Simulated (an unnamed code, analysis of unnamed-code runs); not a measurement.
# P_B in BP (F-43m), charge +1, part 2 of 2

Aim: the structure, spin and electronic states of P_B in BP (F-43m) with charge +1. The model is a cell of 64 host atoms with 1 B taken out and 1 P put in.

unnamed code; plane-wave PAW DFT, LDA; relaxation and single points of a defect supercell at fixed charge in a uniform background.

So far: The starting structure; Relaxing the atoms, LDA.

## 3. Single point on the relaxed structure

Level of this step: plane-wave PAW DFT, LDA; single point of a charged defect supercell on the structure relaxed with LDA (unnamed code).

The relaxed structure is kept and the sampling changed to a 2×2×2 shifted mesh. This run also reports how far each state near the gap is spread, and the spin density at the nuclei.

The sampling is now a 2×2×2 shifted mesh.

Input file qp1_M1.point/input.yaml:

```yaml
crystal:
  checkpoint: "../qp1_M1.relax_smeared.run"
  host: checkpoint
total_charge: 1
basis:
  ecutwfc: 420
  xc_grid: 2
hamiltonian:
  xc: lda
kpoints:
  mp_grid: { grid: [2, 2, 2], shift: [0.5, 0.5, 0.5] }
magnetization:
  spin_polarized: true
  initial_magnetization: 1
  spin_locking: { lock_magnetization: hard }
scf:
  occupations: { method: fermi_dirac, width: 0.01 }
  max_iter: 80
output:
  forces: true
  eigenvalues: true
  charged_corrections:
    epsilon: 9.3
    static_epsilon: 9.45
    defect_position: [0.5, 0.5, 0.5]
  eigenstates: { localisation: true }
  populations: true
  efg: {}
  band_densities: [{ bands: [v1, v1] }, { bands: [c1, c1] }]
  write_density: true
  write_potential: true
  volumetric_format: npy
  elf: true
checkpoint:
  write: "../qp1_M1.point.run"
  compress: false
  write_wavefunctions: false
  write_every: 100000
```

Command:

```sh
$ dft run input.yaml --threads 4 --pin off --max-ram 7536MiB --backend cpu --events-out ev --progress --plain --runs-dir out
```

Numbers of over 12 decimals in the logs are rounded to 6 here.

The program printed:

```text
[...]
Warning: at least one further symmetry operation maps every atom of the structure, as the run holds it, onto an atom to within 1.14e-5 (fractional), and is not used: to satisfy it, and what else the atoms miss by up to 2.00e-5, twice [...]
crystal.checkpoint: the structure is that of <dir>, a `relax` run, at its step 5: its result, under lda at a charge of 1 e; 64 atoms read, 0 with a starting moment; no density is read with it (checkpoint.read); crystal.structure_sha256 for this input is
[...]
Crystal: 64 atoms, lattice volume = 724.303 Å³
Basis set: ecut = 420 eV, 14147 PW (Γ), exchange–correlation on 128×128×128 points (8 copies of the dense FFT grid, shifted against one another)
Bands: 193, of which v1, the nominal top of the filled ones, is band 129 counted from 1 (128 counted from 0)
Symmetry: 1 space group operations
[...]
k-points: 4 of 8 (time reversal used)
[...]
Starting moments: Σ|m| = 1 μB on 64 of 64 sites
[...]
SCF iter   1: F=—  HF=-28663.482995 eV  |F-HF|=—  |Δ(HF+E_count)|=         —  Δρ=4.84e-2 (↑4.78e-2 ↓4.84e-2)  dr2=7.69e1  dr2_m=4.88e-3  M=1.000 μB ∫|m|=1.000 μB  β_m=0.30  ethr=3.10e-3  ⟨swp⟩=6.0  Hψ=7098  notcnv=0  defer=364
[...]
spin=Collinear: Resta preconditioning applied to the charge; magnetization (m = ρ↑ − ρ↓) channel mixes plain (no charge-response kernel on spin).
SCF iter   2: F=—  HF=-28647.456762 eV  |F-HF|=—  |Δ(HF+E_count)|=    1.60e1  Δρ=3.18e-2 (↑3.13e-2 ↓3.18e-2)  dr2=3.14e1  dr2_m=3.64e-3  M=1.000 μB ∫|m|=1.000 μB  β_m=0.56  ethr=3.10e-3  ⟨swp⟩=2.5  Hψ=2863  notcnv=0  defer=456
[...]
SCF iter   9: F=-28635.883961 eV  HF=-28635.883961 eV  |F-HF|=1.57e-9  |Δ(HF+E_count)|=   1.15e-8  Δρ=5.07e-7 (↑5.07e-7 ↓3.44e-7)  dr2=5.15e-9  dr2_m=2.54e-10  M=1.000 μB ∫|m|=1.010 μB  ethr=3.89e-11  ⟨swp⟩=24.8  Hψ=15815  notcnv=0
SCF 1 converged in 9 iterations: F = -28635.883961 eV  dr2 = 5.15e-9
[...]
SCF converged after 9 iterations
Stability checked in part: among states of this total moment the steps that led to this state did not find it unstable. No probe was made; neither looks for a lower state of another moment (fixed_total_moment; see scf.lower_state_search)
Magnetization: 1.0000 μB (129.0000 up, 128.0000 down)
Absolute magnetization: 1.0108 μB (∫|ρ↑−ρ↓|, with the PAW one-centre terms)
[...]
Per-site moments (μB) at R_I (Å): [(0.00465168, 0.802700), (0.00134994, 0.800138), (0.0013496, 0.800134), [... 61 left out ...]
Free energy (F): -28635.883961 eV
[...]
Internal energy: -28635.883961 eV  (E = F + TS)
E sigma→0 (E₀):  -28635.883961 eV
Fermi energy:    10.725866 (↑ 10.892785, ↓ 9.967438) eV
[...]
--- Forces (eV/Å), atoms counted from 1 ---
  atom   1  B     -0.00008326     0.00010559    -0.00022136
  atom   2  B     -0.00656409    -0.01896257     0.01884651
  [... 5 atoms left out ...]
  atom   8  P      0.11660755     0.11622645    -0.11600491
  [... 18 atoms left out ...]
  atom  27  B     -0.03531713     0.03512831     0.05063399
  [... 3 atoms left out ...]
  atom  31  P      0.11692960    -0.11632360     0.11634065
  [... 10 atoms left out ...]
  atom  42  B     -0.05053826     0.03498932     0.03488625
  [... 1 atom left out ...]
  atom  44  B      0.03502322    -0.05047406     0.03478344
  [... 1 atom left out ...]
  atom  46  P     -0.11638677    -0.11634898    -0.11605095
  [... 6 atoms left out ...]
  atom  53  P     -0.11602040     0.11581677     0.11663851
  [... 3 atoms left out ...]
  atom  57  P     -0.00039181     0.00031268     0.00051361
  atom  58  B      0.05029783     0.03558572    -0.03571749
  atom  59  B      0.03507232     0.03442708    -0.05045738
  [... 5 atoms left out ...]
  max |Σ_I F_I| component: 1.91e-6 eV/Å
--- PAW observables at the nuclei: V_zz in 10²¹ V/m², potentials from the cell's mean, atoms counted from 1 ---
  [... 14 lines on atoms farther from the defect left out ...]
  atom   8  P  V_zz =    +8.562634   η = 0.0001   by run symmetry: allowed
            electrostatic potential = -1495.919283 V   contact ρ = 15877.253317 e/Å³   contact ρ_s (e/Å³): all electrons +0.278833, valence +0.275185
  [... 36 lines on atoms farther from the defect left out ...]
  atom  27  B  V_zz =    +0.265255   η = 0.0026   by run symmetry: allowed
[...]
atom  31  P  V_zz =    +8.562673   η = 0.0001   by run symmetry: allowed
[...]
atom  42  B  V_zz =    +0.265331   η = 0.0031   by run symmetry: allowed
[...]
atom  44  B  V_zz =    +0.265304   η = 0.0031   by run symmetry: allowed
[...]
atom  46  P  V_zz =    +8.562731   η = 0.0000   by run symmetry: allowed
[...]
atom  53  P  V_zz =    +8.562221   η = 0.0001   by run symmetry: allowed
[...]
atom  57  P  V_zz =    +0.000618   η = 0.9086   by run symmetry: allowed
[...]
atom  58  B  V_zz =    +0.265082   η = 0.0021   by run symmetry: allowed
[...]
atom  59  B  V_zz =    +0.265362   η = 0.0034   by run symmetry: allowed
[...]
--- Charged-cell corrections in eV (Makov–Payne, q = +1.000 e, ε = 9.300 of the electrons, 9.450 with the ions) ---
[...]
E_corr1          = +0.244589  (monopole, q²α_M/2εL)
  F Makov-Payne    = n/a  (the rows are of the electrons' constant alone; dft place-levels tells what screens the charge)
[...]
--- Band table (eV; the first three rows and the last of 8) ---
[...]
[... further k-points left out ...]
--- Löwdin populations: 64 sites ---
  site symbol       q [e]    m [muB]
     0      B      3.7039     0.0123
     1      B      3.7003     0.0046
  [... 5 atoms left out ...]
     7      P      4.2690     0.0620
  [... 18 atoms left out ...]
    26      B      3.7147     0.0040
  [... 3 atoms left out ...]
    30      P      4.2689     0.0620
  [... 10 atoms left out ...]
    41      B      3.7147     0.0040
  [... 1 atom left out ...]
    43      B      3.7147     0.0039
  [... 1 atom left out ...]
    45      P      4.2690     0.0620
  [... 6 atoms left out ...]
    52      P      4.2690     0.0620
  [... 3 atoms left out ...]
    56      P      4.7372     0.1293
    57      B      3.7147     0.0040
    58      B      3.7147     0.0040
  [... 5 atoms left out ...]
  spilling = 0.008708 (of n_electrons = 257.000000)
--- Band densities, each state counted as filled ---
  window                                       electrons  max residual (eV)  cut levels
  bands: [v1, v1]                    1.000000 + 1.000000             2.4e-4           0
  bands: [c1, c1]                    1.000000 + 1.000000             2.9e-4           8
```

The job ended after 97 s (4 threads of Arm Neoverse V1, shared host; peak memory 3 GiB; 6.3 min of CPU time).

Under LDA at a 2×2×2 shifted mesh the largest force component on this structure is 0.12 eV/Å, so it isn't at rest in these settings.

States next to the filling edge at the first k-point, on the run's own zero (eigenstates.tsv). The participation number counts the atoms that a state is spread over, of 64; bands count from 0.

| spin | band | energy (eV) | occupation | participation | largest share on | share |
| --- | --- | --- | --- | --- | --- | --- |
| down | 122 | 8.103 | 1.00 | 50.4 | B33 | 0.04 |
| down | 123 | 8.454 | 1.00 | 53.7 | B1 | 0.04 |
| down | 124 | 8.454 | 1.00 | 53.7 | B1 | 0.04 |
| down | 125 | 8.482 | 1.00 | 54.0 | B9 | 0.03 |
| down | 126 | 9.167 | 1.00 | 62.8 | B1 | 0.02 |
| down | 127 | 9.167 | 1.00 | 62.8 | B49 | 0.02 |
| down | 128 | 10.761 | 0.00 | 34.4 | P57 | 0.08 |
| down | 129 | 11.127 | 0.00 | 48.2 | P57 | 0.07 |
| down | 130 | 11.127 | 0.00 | 48.3 | P57 | 0.07 |
| down | 131 | 11.514 | 0.00 | 43.7 | P8 | 0.07 |
| down | 132 | 11.574 | 0.00 | 49.7 | P57 | 0.06 |
| up | 123 | 8.441 | 1.00 | 53.5 | B1 | 0.04 |
| up | 124 | 8.441 | 1.00 | 53.5 | B1 | 0.04 |
| up | 125 | 8.470 | 1.00 | 54.0 | B9 | 0.03 |
| up | 126 | 9.154 | 1.00 | 62.7 | B1 | 0.02 |
| up | 127 | 9.154 | 1.00 | 62.7 | B49 | 0.02 |
| up | 128 | 10.691 | 1.00 | 33.2 | P57 | 0.08 |
| up | 129 | 11.102 | 0.00 | 46.0 | P57 | 0.08 |
| up | 130 | 11.102 | 0.00 | 46.0 | P57 | 0.08 |
| up | 131 | 11.472 | 0.00 | 40.4 | P8 | 0.08 |
| up | 132 | 11.539 | 0.00 | 48.8 | P57 | 0.06 |
| up | 133 | 11.539 | 0.00 | 48.8 | P57 | 0.06 |

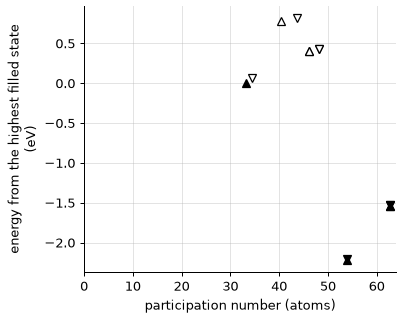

States next to the filling edge at the first k-point: energy against spread. Filled marks are occupied, open marks empty; triangles up and down are the spins.

Under LDA at the first k-point of a 2×2×2 shifted mesh, the highest filled state is spin up, spread over 33 of 64 atoms, and the lowest empty one, 0.07 eV above it, is spin down, spread over 34 of 64 atoms.

Löwdin populations of the atoms near the centre, and their excess over far atoms of the same element, which can also hold differences between inequivalent host sites (the log counts sites from 0):

| atom | distance from the centre (Å) | electrons | excess |
| --- | --- | --- | --- |
| P57 | 0.01 | 4.737 | 0.526 |
| P46 | 2.17 | 4.269 | 0.058 |
| P31 | 2.17 | 4.269 | 0.058 |
| P53 | 2.18 | 4.269 | 0.058 |
| P8 | 2.18 | 4.269 | 0.058 |
| B59 | 3.20 | 3.715 | 0.011 |
| B42 | 3.20 | 3.715 | 0.011 |
| B58 | 3.20 | 3.715 | 0.011 |

The largest moments in the atoms' spheres: P57 0.06, P46 0.02, P53 0.02, P8 0.02, P31 0.02, B9 0.01 μB.

Isotropic hyperfine couplings from the contact spin densities (Fermi contact term with core polarisation, no dipolar part), the largest:

| atom | isotope | distance from the centre (Å) | contact spin density (e/Å³) | A (MHz) |
| --- | --- | --- | --- | --- |
| P57 | 31P | 0.01 | 4.29 | 1152.5 |
| P46 | 31P | 2.17 | 0.279 | 74.9 |
| P8 | 31P | 2.18 | 0.279 | 74.8 |
| P53 | 31P | 2.18 | 0.279 | 74.8 |
| P31 | 31P | 2.17 | 0.279 | 74.8 |
| B9 | 11B | 6.35 | 0.209 | 44.3 |
| B17 | 11B | 6.34 | 0.209 | 44.3 |
| B33 | 11B | 6.35 | 0.209 | 44.3 |
| B25 | 11B | 4.49 | 0.160 | 34.1 |
| B41 | 11B | 4.49 | 0.160 | 34.1 |

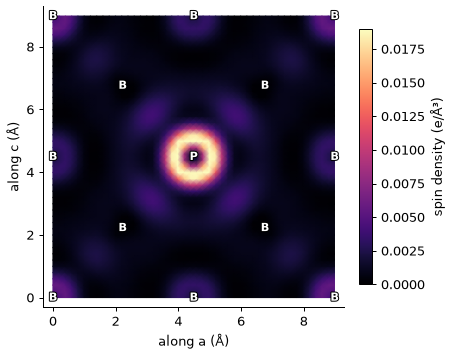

Spin density in the ac plane at fractional y = 0.500, through the centre, with atoms of B and P within 0.45 Å of it.

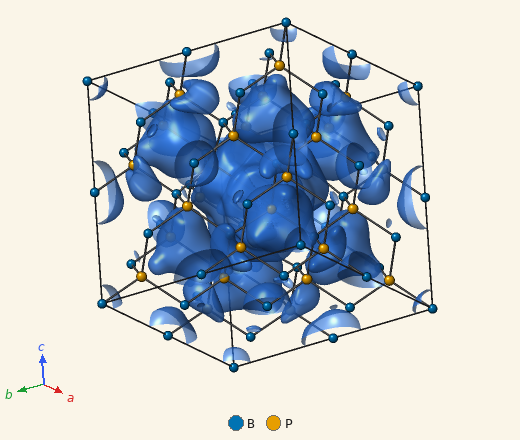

Surface of spin density = 0.0014 e/Å³, which holds about 70 % of the integral of its size. Bonds to atoms that aren't drawn are left out.

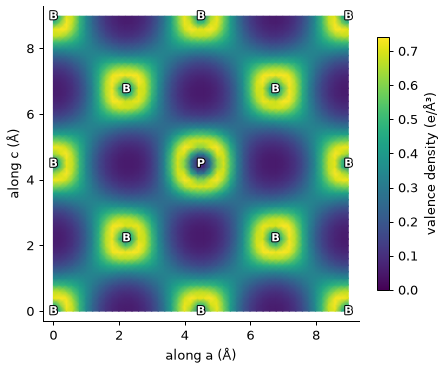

Valence density in the ac plane at fractional y = 0.500, through the centre, with atoms of B and P within 0.45 Å of it. It is the smooth field of the valence electrons, not physical close to the nuclei.

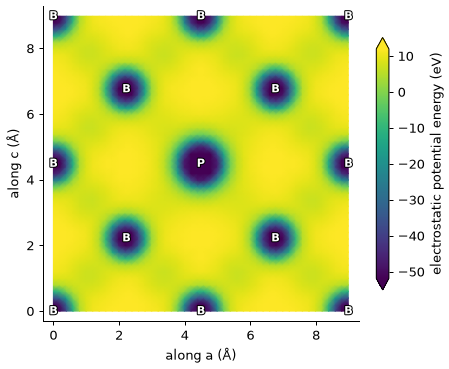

Electrostatic potential energy in the ac plane at fractional y = 0.500, through the centre, with atoms of B and P within 0.45 Å of it. With pseudopotentials it is smooth inside the atoms' cores, unlike the true potential.

From the caveats of place-levels on the LDA run of this state at a 2×2×2 shifted mesh, each cut to its opening words:

- charge +1 (1 μB): how wide its charge is, is not read beside other atoms or cores, and a band state would take no correction

## 4. What came out

```json
{
 "charge": "+1",
 "total moment": "1.00 μB, locked in the input",
 "energy gained in the first finished relaxation of this state as set up": "3.83 eV, from the randomly displaced start",
 "largest displacement from the ideal sites": "0.23 Å",
 "neighbours of P57": "P 2.17, P 2.17, P 2.17, P 2.17, B 3.21, B 3.21, B 3.21, B 3.21, B 3.21, B 3.21, B 3.21, B 3.21, B 3.21, B 3.21 Å",
 "move of P57 off its site": "0.00 Å",
 "highest filled state at the first k-point": "spin up, spread over 33 of 64 atoms",
 "lowest empty state at the first k-point": "0.07 eV above it, spin down, spread over 34 of 64 atoms"
}
```

What this shows: At charge +1 the cell relaxes by 3.83 eV from its start (a figure that depends in part on that start) in its first finished relaxation; after the last one (LDA) atoms stand up to 0.23 Å from the ideal sites; at the first k-point the highest filled state is spread over 33 of 64 atoms and the lowest empty one lies 0.07 eV above it. place-levels (LDA) holds charge +1 at 1 μB, and puts (+2/+1) at 0.48 eV and (+1/0) at 0.88 eV above the valence top, with a gap of 1.14 eV. The energy fell by 3.833 eV from the randomly displaced start; against the sites as typed, P53 ends farthest off, by 0.23 Å, once the mean shift is taken out. Against a neutral run at the same places, place-levels reads the difference in charge as wide (2.61 Å where it is widest against the cell, wide from 1.56 Å); the carrier so read can be that of either run. Under LDA the spin or a carrier reads as spread out; as far as it is, those hyperfine couplings shrink as the cell grows and aren't those of a centre alone. Limits: the images are only 9.0 Å apart; LDA makes the gap too small and tends to spread out bound carriers; force components of up to 0.12 eV/Å remain in a run at the final settings.

[Logs are printed without paths, hosts, clocks, repeated set-up lines and the standing remarks that a program may print on its own settings, such as how far it seeks lower states.]

[Hosts, paths, dates, database ids (printed as entryN), source tags and the programs' standing remarks are cut or masked in the printed files.]

[A defect's name tells the site on which it was built; relaxed atoms can leave that site.]

[For some hosts the program warned that the k-mesh of the response run may be too coarse for force constants and the static dielectric constant; such warnings are not shown here.]
